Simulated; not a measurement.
**Ge₂+ (quartet): one geometry, many settings**

Aim: run Ge₂+ (quartet) at one geometry under a spread of methods and options, and see what each costs and gives.

Computed with an electronic-structure code, Gaussian basis. Level: the settings change from run to run.

6 further runs of the same task are left out: 3 that didn't finish, 3 set aside as unsound or not needed.

## Step 1: The system

The geometry is a PBE0/def2-TZVP stationary point (not a proven minimum) of the parent state, kept for this charge and spin. No spin-orbit coupling is included. The filled d shell of Ge may be among the frozen orbitals whatever the setting's name suggests; the logs give the count.

2 atoms, charge 1, spin multiplicity 4.

Atoms are counted from 1 here; the program's logs count them from 0.

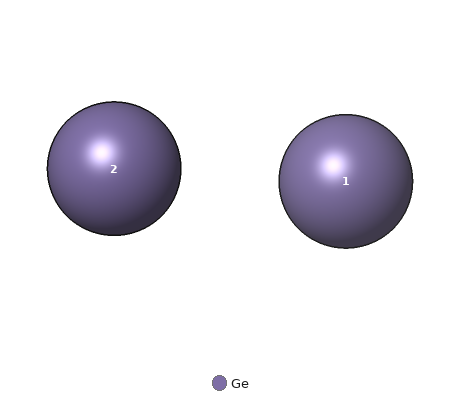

The structure; germanium purple; atoms are numbered from 1 in the order of the file.

## Step 2: CCSDT(Q)/B on ROHF/6-31G

File in.yaml:

```yaml
crystal:
  periodic: [false, false, false]
  atoms:
    - {symbol: Ge, position_ang: [0.000000, 0.000000, 0.000000]}
    - {symbol: Ge, position_ang: [0.000000, 0.000000, 2.490600]}
basis:
  gaussian: {orbitals: 6-31G}
total_charge: 1
magnetization: {spin_polarized: false, initial_magnetization: 3}
correlation: {method: ccsdt_q_b, electrons: outside_noble_gas}
scf: {omitted_lower_state_checks: [cluster_reference]}
output: {forces: true}
```

Run with:

```sh
$ dft run in.yaml --threads 1 --pin off --events-out ev --progress --plain --max-ram 2393MiB
```

The log of the run:

```text
Functional definition: HF
  name "HF"
  cite "Fock, Z. Phys. 61, 126 (1930) doi:10.1007/BF01340294"
  parent pbe
  exchange = exact_x
  correlation = 0
these checks for a lower state are left out or cut short: cluster_reference
844 factors; integrals over basis functions are off by at most 5.0e-8 eV
mean field evaluation 1: about -112920.5759 eV, gradient 5.3e0 eV
mean field evaluation 2: about -112920.6130 eV, gradient 5.3e0 eV
mean field evaluation 4: about -112920.7042 eV, gradient 4.2e-1 eV
mean field evaluation 8: about -112920.7050 eV, gradient 1.3e-5 eV
mean field evaluation 16: about -112920.7050 eV, gradient 7.6e-6 eV
mean field evaluation 32: about -112920.5759 eV, gradient 5.3e0 eV
mean field -112920.74443917 eV, -4149.7608177098 hartree, gradient 2.3e-6 eV, S^2 3.750000; 4 other end points of the search recorded, 0 dependent functions left out
28 core orbitals not correlated: weight in the atoms' cores, before any rotation towards them, 0.999 or more for the frozen orbitals, at most 0.001 for the correlated occupied ones
reference -112920.74443917 eV, -4149.7608177098 hartree; 5, 2 occupied and 25, 28 virtual orbitals, 844 factors
second order -1.66959689 eV of doubles, -0.05971091 eV of singles
cycle   1  -2.05617255 eV  change   -3.2e-1 eV  update   9.7e-2
cycle   2  -2.36389781 eV  change   -3.1e-1 eV  update   6.1e-2
cycle   3  -2.47689617 eV  change   -1.1e-1 eV  update   4.3e-2
cycle   4  -2.53200811 eV  change   -5.5e-2 eV  update   2.7e-2
cycle   5  -2.54648420 eV  change   -1.4e-2 eV  update   6.4e-3
cycle   6  -2.54020247 eV  change    6.3e-3 eV  update   2.4e-3
cycle   7  -2.53958377 eV  change    6.2e-4 eV  update   1.0e-3
cycle   8  -2.54093716 eV  change   -1.4e-3 eV  update   4.7e-4
cycle   9  -2.54015963 eV  change    7.8e-4 eV  update   1.9e-4
cycle  10  -2.54038747 eV  change   -2.3e-4 eV  update   9.0e-5
cycle  11  -2.54039954 eV  change   -1.2e-5 eV  update   4.1e-5
cycle  12  -2.54041565 eV  change   -1.6e-5 eV  update   1.4e-5
cycle  13  -2.54042194 eV  change   -6.3e-6 eV  update   5.5e-6
cycle  14  -2.54042116 eV  change    7.8e-7 eV  update   1.7e-6
cycle  15  -2.54042165 eV  change   -5.0e-7 eV  update   6.1e-7
cycle  16  -2.54042211 eV  change   -4.5e-7 eV  update   1.9e-7
perturbative correction -0.01186938 eV, -0.0004361917 hartree
the calculation of the forces begins
Total energy: -112923.29673066 eV, -4149.8546126920 hartree
Atom 0 at     0.000000     0.000000     0.000000 Å, force    -0.000000    -0.000000    -0.141642 eV/Å
Atom 1 at     0.000000     0.000000     2.490600 Å, force     0.000000     0.000000     0.141642 eV/Å
Dipole moment:    -0.000000    -0.000000    -0.000000 e Å
Checks for a lower state left out: cluster_reference
```

It took 34 s on 1 thread of Arm Neoverse V1, shared host; peak memory 0.45 GiB.

From the report: correlation -2.5523 eV; T1 0.092; largest double amplitude 0.18.

## Step 3: CCSDT(Q) on ROHF/cc-pVDZ

File in.yaml:

```yaml
crystal:
  periodic: [false, false, false]
  atoms:
    - {symbol: Ge, position_ang: [0.000000, 0.000000, 0.000000]}
    - {symbol: Ge, position_ang: [0.000000, 0.000000, 2.490600]}
basis:
  gaussian: {orbitals: cc-pVDZ}
total_charge: 1
magnetization: {spin_polarized: false, initial_magnetization: 3}
correlation: {method: ccsdt_q, electrons: outside_noble_gas}
scf: {lower_state_search: off}
output: {forces: true}
```

Launched as before.

The log of the run:

```text
Functional definition: HF
  name "HF"
  cite "Fock, Z. Phys. 61, 126 (1930) doi:10.1007/BF01340294"
  parent pbe
  exchange = exact_x
  correlation = 0
these checks for a lower state are left out or cut short: starts, cluster_reference, orbital_swaps, neighbouring_geometries, increment
1051 factors; integrals over basis functions are off by at most 1.3e-7 eV
mean field evaluation 1: about -112937.2019 eV, gradient 4.9e0 eV
mean field evaluation 2: about -112937.2800 eV, gradient 4.9e0 eV
mean field evaluation 4: about -112937.4523 eV, gradient 4.4e-1 eV
mean field evaluation 8: about -112937.4570 eV, gradient 3.6e-3 eV
mean field -112937.45698422 eV, -4150.3749924123 hartree, gradient 2.5e-6 eV, S^2 3.750000; 0 other end points of the search recorded, 0 dependent functions left out
28 core orbitals not correlated: weight in the atoms' cores, before any rotation towards them, 1.000 or more for the frozen orbitals, at most 0.000 for the correlated occupied ones
reference -112937.45698422 eV, -4150.3749924123 hartree; 5, 2 occupied and 21, 24 virtual orbitals, 1051 factors
second order -2.91491566 eV of doubles, -0.03162245 eV of singles
cycle   1  -3.43200673 eV  change   -4.8e-1 eV  update   8.8e-2
cycle   2  -3.75476541 eV  change   -3.2e-1 eV  update   4.3e-2
cycle   3  -3.86910206 eV  change   -1.1e-1 eV  update   2.0e-2
cycle   4  -3.86850224 eV  change    6.0e-4 eV  update   6.7e-3
cycle   5  -3.87456094 eV  change   -6.1e-3 eV  update   2.6e-3
cycle   6  -3.87321765 eV  change    1.3e-3 eV  update   1.2e-3
cycle   7  -3.87280240 eV  change    4.2e-4 eV  update   3.5e-4
cycle   8  -3.87317199 eV  change   -3.7e-4 eV  update   1.6e-4
cycle   9  -3.87319521 eV  change   -2.3e-5 eV  update   7.6e-5
cycle  10  -3.87312077 eV  change    7.4e-5 eV  update   3.6e-5
cycle  11  -3.87314859 eV  change   -2.8e-5 eV  update   1.6e-5
cycle  12  -3.87315845 eV  change   -9.9e-6 eV  update   7.0e-6
cycle  13  -3.87316203 eV  change   -3.6e-6 eV  update   2.0e-6
cycle  14  -3.87315971 eV  change    2.3e-6 eV  update   8.4e-7
cycle  15  -3.87315886 eV  change    8.5e-7 eV  update   2.8e-7
cycle  16  -3.87315891 eV  change   -5.3e-8 eV  update   1.0e-7
cycle  17  -3.87315895 eV  change   -4.1e-8 eV  update   5.2e-8
cycle  18  -3.87315898 eV  change   -3.0e-8 eV  update   2.6e-8
cycle  19  -3.87315901 eV  change   -2.6e-8 eV  update   1.9e-8
cycle  20  -3.87315901 eV  change   -7.4e-9 eV  update   2.0e-8
cycle   1  -3.87315903 eV  update   3.2e-8
cycle   2  -3.87315904 eV  change   -5.2e-9 eV  update   1.2e-8
perturbative correction -0.01404560 eV, -0.0005161664 hartree
the calculation of the forces begins
Total energy: -112941.34418886 eV, -4150.5178445481 hartree
Atom 0 at     0.000000     0.000000     0.000000 Å, force    -0.000000    -0.000000     0.277321 eV/Å
Atom 1 at     0.000000     0.000000     2.490600 Å, force    -0.000000     0.000000    -0.277321 eV/Å
Dipole moment:    -0.000000     0.000000     0.000000 e Å
Checks for a lower state left out: starts, cluster_reference, orbital_swaps, neighbouring_geometries, increment
```

It took 33 s on 1 thread of Arm Neoverse V1, shared host; peak memory 0.34 GiB.

From the report: correlation -3.8872 eV; T1 0.021; largest double amplitude 0.15.

## Step 4: CCSD(T) on ROHF/cc-pVDZ

in.yaml: that of step 3 with these lines changed.

```diff
@@ -9,4 +9,3 @@
 magnetization: {spin_polarized: false, initial_magnetization: 3}
-correlation: {method: ccsdt_q, electrons: outside_noble_gas}
-scf: {lower_state_search: off}
-output: {forces: true}
+correlation: {method: ccsd_t, electrons: outside_noble_gas}
+scf: {lower_state_search: full}
```

The command is unchanged.

The log of the run:

```text
Functional definition: HF
  name "HF"
  cite "Fock, Z. Phys. 61, 126 (1930) doi:10.1007/BF01340294"
  parent pbe
  exchange = exact_x
  correlation = 0
658 factors; integrals over basis functions are off by at most 8.3e-4 eV
mean field evaluation 1: about -112937.2773 eV, gradient 5.0e0 eV
mean field evaluation 2: about -112937.2811 eV, gradient 5.0e0 eV
mean field evaluation 4: about -112937.4528 eV, gradient 4.6e-1 eV
mean field evaluation 8: about -112937.4569 eV, gradient 7.9e-7 eV
mean field evaluation 16: about -112937.4565 eV, gradient 1.4e-1 eV
mean field evaluation 32: about -112937.4556 eV, gradient 4.4e-2 eV
mean field evaluation 64: about -112937.4455 eV, gradient 1.8e-1 eV
mean field evaluation 96: about -112916.1395 eV, gradient 1.4e2 eV
mean field evaluation 128: about -112937.4569 eV, gradient 2.9e-6 eV
mean field evaluation 160: about -112935.0653 eV, gradient 2.4e-3 eV
mean field evaluation 192: about -112935.0510 eV, gradient 1.2e0 eV
mean field evaluation 224: about -112934.6031 eV, gradient 9.0e-1 eV
mean field -112937.45690325 eV, -4150.3749894368 hartree, gradient 1.3e-6 eV, S^2 3.750000; 11 other end points of the search recorded, 0 dependent functions left out
mean field evaluation 256: about -112937.5434 eV, gradient 2.8e-4 eV
determinant -112937.45690325 eV, -4150.3749894368 hartree, with singles and doubles -112941.10177007 eV, -4150.5089358219 hartree
determinant -112936.03271306 eV, -4150.3226514126 hartree, with singles and doubles -112939.24621493 eV, -4150.4407454282 hartree
determinant -112935.06534937 eV, -4150.2871014527 hartree, with singles and doubles -112938.50885290 eV, -4150.4136478733 hartree
determinant -112934.61126286 eV, -4150.2704140813 hartree, with singles and doubles -112938.70540483 eV, -4150.4208710233 hartree
28 core orbitals not correlated: weight in the atoms' cores, before any rotation towards them, 1.000 or more for the frozen orbitals, at most 0.000 for the correlated occupied ones
reference -112937.45690325 eV, -4150.3749894368 hartree; 5, 2 occupied and 21, 24 virtual orbitals, 658 factors
second order -2.91494265 eV of doubles, -0.03162340 eV of singles
cycle   1  -3.64474058 eV  change    1.3e-4 eV  update   2.2e-4
cycle   2  -3.64467878 eV  change    6.2e-5 eV  update   1.3e-4
cycle   3  -3.64466407 eV  change    1.5e-5 eV  update   3.0e-5
cycle   4  -3.64467561 eV  change   -1.2e-5 eV  update   1.2e-5
cycle   5  -3.64468508 eV  change   -9.5e-6 eV  update   2.4e-6
cycle   6  -3.64468607 eV  change   -9.9e-7 eV  update   5.2e-7
perturbative correction -0.18250756 eV, -0.0067070290 hartree
Total energy: -112941.28409688 eV, -4150.5156362083 hartree
```

Run time: 9 s. Hardware: 1 thread of Arm Neoverse V1, shared host.

From the report: correlation -3.8272 eV; T1 0.020; largest double amplitude 0.12.

## Step 5: CCSD(T) on UHF/6-31G*

File in.yaml:

```yaml
crystal:
  periodic: [false, false, false]
  atoms:
    - {symbol: Ge, position_ang: [0.000000, 0.000000, 0.000000]}
    - {symbol: Ge, position_ang: [0.000000, 0.000000, 2.490600]}
basis:
  gaussian: {orbitals: "6-31G*"}
total_charge: 1
magnetization: {spin_polarized: true, initial_magnetization: 3}
correlation: {method: ccsd_t, electrons: outside_noble_gas}
output: {forces: true}
```

The command is unchanged.

The log of the run:

```text
Functional definition: HF
  name "HF"
  cite "Fock, Z. Phys. 61, 126 (1930) doi:10.1007/BF01340294"
  parent pbe
  exchange = exact_x
  correlation = 0
620 factors; integrals over basis functions are off by at most 1.1e-3 eV
mean field evaluation 1: about -112923.3620 eV, gradient 6.4e0 eV
mean field evaluation 2: about -112923.3738 eV, gradient 6.4e0 eV
mean field evaluation 4: about -112923.6660 eV, gradient 9.8e-1 eV
mean field evaluation 8: about -112923.6790 eV, gradient 9.3e-4 eV
mean field evaluation 16: about -112923.6790 eV, gradient 6.4e-5 eV
mean field evaluation 32: about -112923.6982 eV, gradient 2.6e-6 eV
mean field evaluation 64: about -112923.6790 eV, gradient 1.7e-3 eV
mean field evaluation 96: about -112922.4555 eV, gradient 9.8e-1 eV
mean field evaluation 128: about -112921.3815 eV, gradient 5.0e-1 eV
mean field evaluation 160: about -112921.4020 eV, gradient 7.8e-2 eV
mean field evaluation 192: about -112920.8737 eV, gradient 5.6e-2 eV
mean field evaluation 224: about -112920.8741 eV, gradient 8.6e-4 eV
mean field evaluation 256: about -112922.4651 eV, gradient 6.4e-3 eV
mean field evaluation 288: about -112920.8588 eV, gradient 9.1e-1 eV
mean field evaluation 320: about -112922.0276 eV, gradient 5.3e0 eV
mean field evaluation 352: about -112921.4039 eV, gradient 7.5e-2 eV
mean field evaluation 384: about -112922.4651 eV, gradient 6.5e-4 eV
mean field -112923.69819361 eV, -4149.8693661835 hartree, gradient 2.7e-6 eV, S^2 3.765476; 10 other end points of the search recorded, 0 dependent functions left out
determinant -112923.69819361 eV, -4149.8693661835 hartree, with singles and doubles -112927.28436413 eV, -4150.0011555194 hartree
determinant -112923.67895594 eV, -4149.8686592121 hartree, with singles and doubles -112927.29773603 eV, -4150.0016469274 hartree
determinant -112922.46511245 eV, -4149.8240512864 hartree, with singles and doubles -112925.48258102 eV, -4149.9349412111 hartree
determinant -112921.40402303 eV, -4149.7850569698 hartree, with singles and doubles -112924.70303779 eV, -4149.9062935258 hartree
determinant -112920.87414945 eV, -4149.7655844748 hartree, with singles and doubles -112924.93620015 eV, -4149.9148620845 hartree
determinant -112923.69819361 eV, -4149.8693661835 hartree, with singles and doubles -112927.27985738 eV, -4150.0009898993 hartree
determinant -112923.67895594 eV, -4149.8686592121 hartree, with singles and doubles -112927.28982026 eV, -4150.0013560284 hartree
28 core orbitals not correlated: weight in the atoms' cores, before any rotation towards them, 1.000 or more for the frozen orbitals, at most 0.000 for the correlated occupied ones
reference -112923.67895594 eV, -4149.8686592121 hartree; 5, 2 occupied and 37, 40 virtual orbitals, 620 factors
second order -2.88185054 eV of doubles, -0.00000000 eV of singles
cycle   1  -3.61086300 eV  change    1.3e-6 eV  update   2.7e-6
cycle   2  -3.61086228 eV  change    7.2e-7 eV  update   1.5e-6
cycle   3  -3.61086180 eV  change    4.9e-7 eV  update   4.6e-7
perturbative correction -0.18453184 eV, -0.0067814202 hartree
the calculation of the forces begins
Total energy: -112927.47434958 eV, -4150.0081373558 hartree
Atom 0 at     0.000000     0.000000     0.000000 Å, force     0.000000     0.000000     0.332756 eV/Å
Atom 1 at     0.000000     0.000000     2.490600 Å, force    -0.000000    -0.000000    -0.332756 eV/Å
Dipole moment:     0.000000     0.000000     0.000000 e Å
```

Wall time 21 s (1 thread of Arm Neoverse V1, shared host).

From the report: ⟨S²⟩ of the determinant 3.763 (pure quartet: 3.75); correlation -3.7954 eV; T1 0.019; largest double amplitude 0.13.

## Step 6: The runs in one table

Where basis and cores are those of an earlier FCI/cc-pVDZ run (-112941.3471 eV), and the state is the same kind, the miss against it is given.

| level | correlated | functions | energy (eV) | from FCI (meV) | time |
| --- | --- | --- | --- | --- | --- |
| CCSDT(Q)/B on ROHF/6-31G | outside noble gas | 58 | -112923.2967 |  | 34 s |
| CCSDT(Q) on ROHF/cc-pVDZ | outside noble gas | 54 | -112941.3442 | 2.9 | 33 s |
| CCSD(T) on ROHF/cc-pVDZ | outside noble gas | 54 | -112941.2841 | 63.0 | 9 s |
| CCSD(T) on UHF/6-31G* | outside noble gas | 70 | -112927.4743 |  | 21 s |

## Step 7: Outcome

| quantity | value |
| --- | --- |
| runs | 4 |
| quickest | CCSD(T) on ROHF/cc-pVDZ, 9 s |
| slowest | CCSDT(Q)/B on ROHF/6-31G, 34 s |

Total energies in different bases, with other cores or another treatment of relativity can't be set against each other. CCSDT(Q)/B on ROHF/6-31G took 4 times as long as CCSD(T) on ROHF/cc-pVDZ; the jobs differ in more than the method. Among the correlated runs with a miss given, it spans +3 to +63 meV.
